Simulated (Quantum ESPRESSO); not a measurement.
## BP: heat capacity C_V against temperature, fitted and tested on a withheld row

System: BP, 1 B and 1 P in the cell, space group F-43m. Cell as run: a = 3.173, b = 3.173, c = 3.173 Å, angles 60.0, 60.0, 60.0°, 2 atoms. From the study “BP (F-43m): phonons by linear response”.

Method: DFT LDA, scalar-relativistic, plane waves, PseudoDojo norm-conserving pseudopotentials (Quantum ESPRESSO 7.5). Settings shared by all rows: cutoff 76 Ry, 12×12×12 k-mesh, fixed occupations, 4×4×4 q-mesh, acoustic sum rule “simple”, DOS mesh 17×17×17. These are harmonic frequencies at zero temperature: anharmonic shifts and linewidths and thermal expansion are left out.

Harmonic thermodynamic functions per atom, summed over the density of states scaled to three modes an atom; melting is ignored.

The table, with one value held back:

| temperature (K) | heat capacity C_V (J/mol-atom/K) |
| --- | --- |
| 0 | 0.00 |
| 50 | 0.36 |
| 100 | 2.90 |
| 200 | 9.33 |
| 300 | 14.46 |
| 400 | 17.82 |
| 500 | 19.90 |
| 600 | 21.24 |
| 700 | ? |
| 800 | 22.73 |
| 900 | 23.16 |
| 1000 | 23.49 |

Q: Choose a law, fit it, and give the withheld heat capacity C_V (temperature = 700 K).

**Law.** At high temperature the harmonic heat capacity approaches 3R as C_V = 3R (1 − Θ²/20T²), a straight line in 1/T², with Θ the second-moment Debye temperature. Only rows above 0.85 × 3R are used. In symbols, C_V = c0 + c1 (10⁴/T²), with heat capacity C_V in J/mol-atom/K.

**Fit.** Least squares on 4 rows: the means are 0.0164372 for 10⁴/T² and 22.655 for the value; the sums about the means are Sxx = 1.8745e-4 and Sxy = -0.0235493. So c1 = Sxy/Sxx = -125.63 and c0 = 22.655 − c1 × 0.0164372 = 24.72.

| temperature (K) | 10⁴/T² | computed | fit | computed − fit |
| --- | --- | --- | --- | --- |
| 600 | 0.027778 | 21.24 | 21.230 | 0.010 |
| 800 | 0.015625 | 22.73 | 22.757 | -0.027 |
| 900 | 0.012346 | 23.16 | 23.169 | -0.009 |
| 1000 | 0.01 | 23.49 | 23.464 | 0.026 |

The intercept, 24.72, stands against 3R = 24.94 J/(mol K). From the slope, Θ = √(−20 × 10⁴ c1 / c0) = 1010 K. The 1/T⁴ term that the line leaves out flattens the slope, so this Θ is somewhat low.

**Prediction.** At temperature = 700 K, 10⁴/T² = 0.020408, so the law predicts 22.156 J/mol-atom/K. The computed value is 22.12 J/mol-atom/K, 0.036 below the prediction (0.2 % of it). The row lies between fitted rows, so this is an interpolation. The miss is 1.8 times the rms residual of the fit, 0.020.

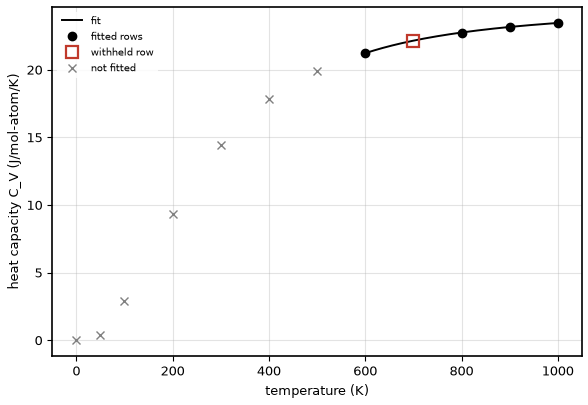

The rows, the fitted law and the withheld row.

Wall times in the study that this comes from, which may hold more runs than are used here (LDA, BP, 2 atoms, k-mesh 12×12×12, cutoff 76 Ry), on shared hosts:

| program | run | q-mesh | hardware | wall time |
| --- | --- | --- | --- | --- |
| Quantum ESPRESSO's pw.x | SCF | – | 4 MPI ranks of Arm Neoverse V2 | 5.2 s |
| Quantum ESPRESSO's ph.x | phonons by linear response | 4×4×4 | 4 MPI ranks of Arm Neoverse V2 | 41 min |
| Quantum ESPRESSO's matdyn.x | phonon density of states | 4×4×4 | 1 thread of Arm Neoverse V2 | 8.1 s |

Each time is that of one step. Some steps read the files of earlier runs, which need not all be listed here.

[Hosts, paths, dates, database ids (printed as entryN), source tags and the programs' standing remarks are cut or masked in the printed files.]
